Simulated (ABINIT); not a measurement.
# BaTiO₃: electron bands

BaTiO₃ in the tetragonal space group P4mm, a = 3.990 Å and c = 4.023 Å. The plot shows bands computed with PBE in ABINIT (a plane-wave cutoff of 1034 eV). Dots are the computed points. Zero is the top of the valence band.

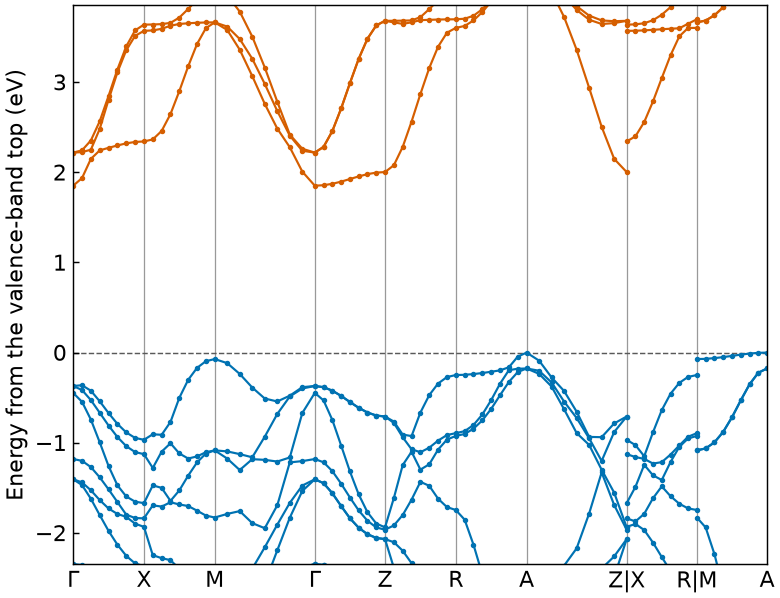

Along this path the valence-band top lies at A and the conduction-band bottom at Γ. The gap between them is 1.85 eV and indirect; the smallest vertical gap is 2.22 eV, at Γ. PBE as a rule gives too small a gap, so the measured one is probably larger. Spin–orbit coupling isn't included.

Wall times in the study that this comes from, which may hold more runs than are used here (ABINIT, PBE, BaTiO3, 5 atoms, cutoff 38 Ha), all on 8 MPI ranks of Arm Neoverse N1, shared host:

| run | k-mesh | wall time |
| --- | --- | --- |
| SCF | 6×6×6 | 87 s |
| bands | – | 1.8 min |

Each time is that of one step. Some steps read the files of earlier runs, which need not all be listed here.
